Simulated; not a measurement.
# Geometry relaxation of HfO₂ (part 1 of 2)

- system: HfO₂ (3 atoms in the cell)
- method: DFT PBEsol, scalar-relativistic, plane waves, PAW, no spin polarisation

The structure derives from an entry of the Crystallography Open Database. It belongs to a series of runs on one base structure; here: relaxed at -1 GPa. Figures and captions count atoms from 1; the log counts them from 0 in places.

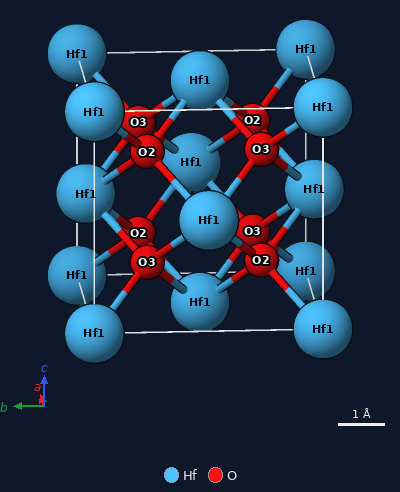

**Figure 1.** The structure as given in the input (ball-and-stick view of the cell 4 times as large as that of the calculation, set on its symmetry axes, seen at an oblique angle; atoms are numbered from 1 in the order of the input). Near neighbours in the crystal (not all of them lie inside the picture): Hf has 8 O at 2.18 Å; O has 4 Hf at 2.18 Å.

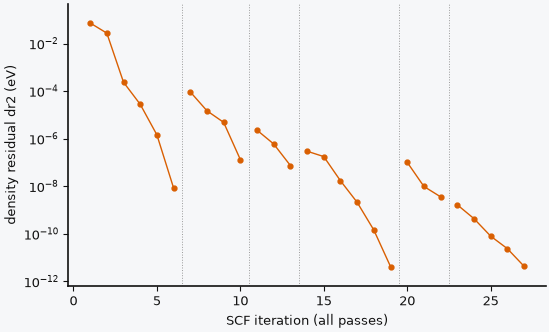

**Figure 2.** Convergence of the self-consistent field: density residual dr2 against the SCF iteration. The dotted lines part the SCF passes of the relaxation: geometry steps, rejected trials and re-solves on a re-selected basis. The 6 passes take 3 to 6 iterations each, 27 in all.

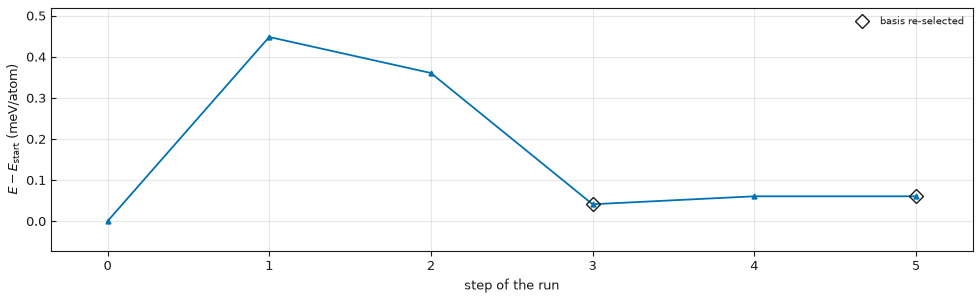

**Figure 3.** Progress of the relaxation, step by step (the first geometry is step 0 here and step 1 in the log). The atoms keep their places relative to the cell (all moves are under 0.005 Å). The volume changes by +0.4 %, with a = b = c 5.044 → 5.050 Å (+0.1 %). The space group stays Fm-3m (No. 225). After 3 geometry steps the energy has risen by 0.1 meV per atom. With the target pressure of -1 GPa, the enthalpy E + pV changes by −0.2 meV per atom. All forces vanish by symmetry, so only the cell relaxes. The pressure goes from 0.00 to −1.00 GPa. 1 further SCF at an unchanged geometry re-selected the plane-wave basis for the new cell. The energy change given includes the shifts at the re-selections in mid-walk, which come without any move. A last SCF at the same geometry on a re-selected plane-wave basis shifts the energy by next to nothing (0.0 meV per atom).

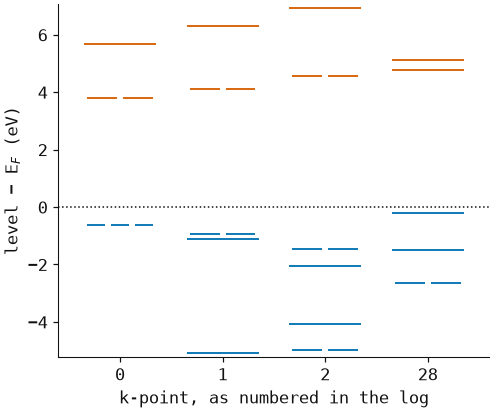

**Figure 4.** Kohn–Sham levels near the Fermi level (dotted) at the few k-points that the log prints; levels within 0.02 eV of each other stand side by side. Among these points the highest filled and lowest empty levels are 4.01 eV apart; the gap on the full mesh, 3.68 eV, has an edge at a point that isn't printed.

The input that produced these results follows, with the program's output.

### The input
```yaml
crystal:
  lattice:
    - [0.0, 2.5218796504, 2.5218796504]
    - [2.5218796504, 0.0, 2.5218796504]
    - [2.5218796504, 2.5218796504, 0.0]
  atoms:
    - { symbol: Hf, position: [0.0, 0.0, 0.0] }
    - { symbol: O, position: [0.25, 0.25, 0.25] }
    - { symbol: O, position: [0.75, 0.75, 0.75] }
basis:
  ecutwfc: 420
kpoints:
  mp_grid: { grid: [8, 8, 8] }
hamiltonian:
  xc: pbesol
scf:
  occupations: { method: fixed }
output:
  forces: true
  stress: true
  eigenvalues: true
relax:
  adjacent_minimum: "off"
  f_tol: 0.001
  max_steps: 60
  cell: { stress_tol: 0.02, p_target: -1.0 }
```

Launch command:
```bash
dft run input.yaml --threads 1 --pin off --max-ram 3072MiB --backend cpu --events-out ev --progress --plain --runs-dir out
```

### The program's output
```
Engine: dft, x86_64-unknown-linux-gnu
Pseudopotentials: kind: paw
Pseudopotential: Hf, paw, valence charge 26, recommended cutoff 420 eV (normal), Hf.paw
Pseudopotential: O, paw, valence charge 6, recommended cutoff 420 eV (normal), O.paw
Functional definition: PBEsol
  exchange = pbesol_x
  correlation = pbesol_c
Crystal: 3 atoms, lattice volume = 32.078 Å³
Basis set: ecut = 420 eV, 609 PW (Γ), exchange–correlation on 48×48×48 points (8 copies of the dense FFT grid, shifted against one another)
Bands: 23, of which v1, the nominal top of the filled ones, is band 19 counted from 1 (18 counted from 0)
Symmetry: 48 space group operations
Space group: Fm-3m (ITA 225), of the structure as read, at distance tolerance 3.2e-5 Å
k-points: 29 of 512
Non-local potential: Hf, projectors of the file, l = 0: 3, l = 1: 2, l = 2: 2, l = 3: 3
Non-local potential: O, projectors of the file, l = 0: 2, l = 1: 2, l = 2: 1
PAW form: soft (Blöchl's): semilocal exchange-correlation on the pseudo side does not see the compensation charge
PAW frozen core: Hf, regenerated for the run's functional, and the local potential with it (the file was generated under x = pbe(κ = 0.804, μ = 0.2195149727645171), c = pbe(β = 0.06672455060314922))
PAW frozen core: O, regenerated for the run's functional, and the local potential with it (the file was generated under x = pbe(κ = 0.804, μ = 0.2195149727645171), c = pbe(β = 0.06672455060314922))
PAW one-centre angular grid: Hf, 590 points (default); XC on 64 Gauss nodes
PAW one-centre angular grid: O, 110 points (default); XC on 64 Gauss nodes
Initial density: superposition of atomic densities (neutral atoms: chi_scale 0, normalization atom), corrected by the library's trained network
Initial wavefunctions: pseudopotential atomic-orbital guess
Functional: x = pbesol(κ = 0.804, μ = 0.12345679012345678), c = pbesol(β = 0.046)
SCF iter   1: F=—  HF=-16725.091946 eV  |F-HF|=—  |Δ(HF+E_count)|=         —  Δρ=1.70e-2  dr2=7.28e-2  ethr=1.77e-3  ⟨swp⟩=4.0  Hψ=2191  notcnv=0  defer=56
preconditioner: auto → none  [insulator: Δε(μ)=3.492 eV  Ē_g=18.200 eV  n_scr=14 (ndim 8)  ℏωp=39.3 eV  f_vac=0.061  ε∞_Penn≈5.7]
SCF iter   2: F=—  HF=-16725.080645 eV  |F-HF|=—  |Δ(HF+E_count)|=   1.13e-2  Δρ=1.02e-2  dr2=2.73e-2  ethr=1.92e-4  ⟨swp⟩=2.0  Hψ=1389  notcnv=0  defer=58
SCF iter   3: F=—  HF=-16725.073182 eV  |F-HF|=—  |Δ(HF+E_count)|=   7.46e-3  Δρ=1.34e-3  dr2=2.36e-4  ethr=7.19e-5  ⟨swp⟩=2.0  Hψ=1124  notcnv=0  defer=58
SCF iter   4: F=—  HF=-16725.073278 eV  |F-HF|=—  |Δ(HF+E_count)|=   9.59e-5  Δρ=5.36e-4  dr2=2.79e-5  ethr=6.20e-7  ⟨swp⟩=2.6  Hψ=1210  notcnv=0  defer=57
SCF iter   5: F=—  HF=-16725.073270 eV  |F-HF|=—  |Δ(HF+E_count)|=   7.68e-6  Δρ=1.22e-4  dr2=1.45e-6  ethr=7.34e-8  ⟨swp⟩=2.6  Hψ=1234  notcnv=0
SCF iter   6: F=-16725.073272 eV  HF=-16725.073272 eV  |F-HF|=3.35e-9  |Δ(HF+E_count)|=   2.01e-6  Δρ=7.52e-6  dr2=8.52e-9  ethr=2.63e-10  ⟨swp⟩=6.9  Hψ=3297  notcnv=0
SCF 1 converged in 6 iterations: F = -16725.073272 eV  dr2 = 8.52e-9
  greatest PAW one-centre occupation: 0.999 electrons in one spin orbital (limit 2), on the Hf atom at site 0 (counted from 0), in its partial waves of l = 3
relax step   1: F+E_penalty+E_count = -16725.07327214 eV  Δ(F+E_penalty+E_count) = +0.000e0 eV  max|allowed force component| = 2.313e-18 eV/Å  Δτ_max = 0.0000 Å  P = +0.003 GPa  Ω = 32.078 Å³  (6 SCF iters, dr2 threshold 1.00e-7 eV, accepted)
Crystal: 3 atoms, lattice volume = 32.216 Å³
Initial density: handed on by an earlier stage of this run
Initial wavefunctions: those handed on with the density
iter 1 solved again at ethr=3.29e-7 eV; its pass at ethr=3.10e-3 eV (dr2=1.25e-4 eV) is discarded
SCF iter   1: F=—  HF=-16725.071988 eV  |F-HF|=—  |Δ(HF+E_count)|=         —  Δρ=5.82e-4  dr2=9.27e-5  ethr=3.29e-7  ⟨swp⟩=2.0  Hψ=2965  notcnv=0  defer=6
preconditioner: auto → none  [insulator: Δε(μ)=3.676 eV  Ē_g=18.232 eV  n_scr=14 (ndim 8)  ℏωp=39.3 eV  f_vac=0.062  ε∞_Penn≈5.6]
SCF iter   2: F=—  HF=-16725.071931 eV  |F-HF|=—  |Δ(HF+E_count)|=   5.79e-5  Δρ=2.18e-4  dr2=1.49e-5  ethr=2.44e-7  ⟨swp⟩=2.0  Hψ=1102  notcnv=0  defer=12
SCF iter   3: F=—  HF=-16725.071928 eV  |F-HF|=—  |Δ(HF+E_count)|=   2.34e-6  Δρ=1.34e-4  dr2=4.86e-6  ethr=3.92e-8  ⟨swp⟩=2.0  Hψ=1065  notcnv=0  defer=11
SCF iter   4: F=-16725.071927 eV  HF=-16725.071927 eV  |F-HF|=7.45e-8  |Δ(HF+E_count)|=   8.35e-7  Δρ=2.93e-5  dr2=1.33e-7  ethr=7.89e-10  ⟨swp⟩=5.7  Hψ=3778  notcnv=0
SCF 2 converged in 4 iterations: F = -16725.071927 eV  dr2 = 1.33e-7
relax step   2: F+E_penalty+E_count = -16725.07192726 eV  Δ(F+E_penalty+E_count) = +1.345e-3 eV  max|allowed force component| = 1.426e-17 eV/Å  Δτ_max = 0.0000 Å  P = -1.174 GPa  Ω = 32.216 Å³  energy of the carried Pulay correction = -8.376e-4 eV  (4 SCF iters, dr2 threshold 3.00e-7 eV, accepted)
Crystal: 3 atoms, lattice volume = 32.196 Å³
iter 1 solved again at ethr=7.73e-9 eV; its pass at ethr=3.10e-3 eV (dr2=2.94e-6 eV) is discarded
SCF iter   1: F=—  HF=-16725.072224 eV  |F-HF|=—  |Δ(HF+E_count)|=         —  Δρ=1.02e-4  dr2=2.28e-6  ethr=7.73e-9  ⟨swp⟩=2.0  Hψ=2963  notcnv=0
preconditioner: auto → none  [insulator: Δε(μ)=3.681 eV  Ē_g=18.238 eV  n_scr=14 (ndim 8)  ℏωp=39.3 eV  f_vac=0.061  ε∞_Penn≈5.6]
SCF iter   2: F=—  HF=-16725.072190 eV  |F-HF|=—  |Δ(HF+E_count)|=   3.37e-5  Δρ=4.07e-5  dr2=6.00e-7  ethr=6.01e-9  ⟨swp⟩=2.0  Hψ=1102  notcnv=0
SCF iter   3: F=-16725.072190 eV  HF=-16725.072190 eV  |F-HF|=6.57e-8  |Δ(HF+E_count)|=   1.57e-7  Δρ=1.85e-5  dr2=7.46e-8  ethr=1.98e-10  ⟨swp⟩=4.5  Hψ=3516  notcnv=0
SCF 3 converged in 3 iterations: F = -16725.072190 eV  dr2 = 7.46e-8
relax step   3: F+E_penalty+E_count = -16725.07219027 eV  Δ(F+E_penalty+E_count) = -2.630e-4 eV  max|allowed force component| = 2.429e-17 eV/Å  Δτ_max = 0.0000 Å  P = -1.001 GPa  Ω = 32.196 Å³  energy of the carried Pulay correction = -7.137e-4 eV  (3 SCF iters, dr2 threshold 7.54e-8 eV, accepted)
Initial wavefunctions: pseudopotential atomic-orbital guess (no wavefunctions were taken with the density)
iter 1 solved again at ethr=3.05e-8 eV; its pass at ethr=3.10e-3 eV (dr2=1.16e-5 eV) is discarded
SCF iter   1: F=—  HF=-16725.073183 eV  |F-HF|=—  |Δ(HF+E_count)|=         —  Δρ=6.21e-5  dr2=2.98e-7  ethr=3.05e-8  ⟨swp⟩=3.3  Hψ=4194  notcnv=0  defer=58
preconditioner: auto → none  [insulator: Δε(μ)=3.680 eV  Ē_g=18.238 eV  n_scr=14 (ndim 8)  ℏωp=39.3 eV  f_vac=0.061  ε∞_Penn≈5.6]
SCF iter   2: F=—  HF=-16725.073148 eV  |F-HF|=—  |Δ(HF+E_count)|=   3.49e-5  Δρ=3.00e-5  dr2=1.77e-7  ethr=7.84e-10  ⟨swp⟩=2.0  Hψ=1208  notcnv=0  defer=54
SCF iter   3: F=—  HF=-16725.073148 eV  |F-HF|=—  |Δ(HF+E_count)|=   1.91e-8  Δρ=1.69e-5  dr2=1.71e-8  ethr=4.66e-10  ⟨swp⟩=2.2  Hψ=1112  notcnv=0  defer=54
SCF iter   4: F=—  HF=-16725.073148 eV  |F-HF|=—  |Δ(HF+E_count)|=   7.96e-9  Δρ=6.50e-6  dr2=2.12e-9  ethr=4.49e-11  ⟨swp⟩=2.0  Hψ=1095  notcnv=0  defer=54
SCF iter   5: F=—  HF=-16725.073148 eV  |F-HF|=—  |Δ(HF+E_count)|=   2.04e-9  Δρ=1.46e-6  dr2=1.45e-10  ethr=5.58e-12  ⟨swp⟩=2.0  Hψ=1218  notcnv=0  defer=54
SCF iter   6: F=-16725.073148 eV  HF=-16725.073148 eV  |F-HF|=7.28e-12  |Δ(HF+E_count)|=  1.09e-10  Δρ=2.26e-7  dr2=4.23e-12  ethr=1.00e-12  ⟨swp⟩=7.7  Hψ=4188  notcnv=0
SCF 4 converged in 6 iterations: F = -16725.073148 eV  dr2 = 4.23e-12
```

Timing: the PBEsol cell relaxation behind this (3 atoms in its input) took 7.2 s of wall time on one thread of Intel Xeon Platinum 8488C (Sapphire Rapids), with a peak memory of 0.38 GiB. The host was shared, so the time is rough. The program was a development build.
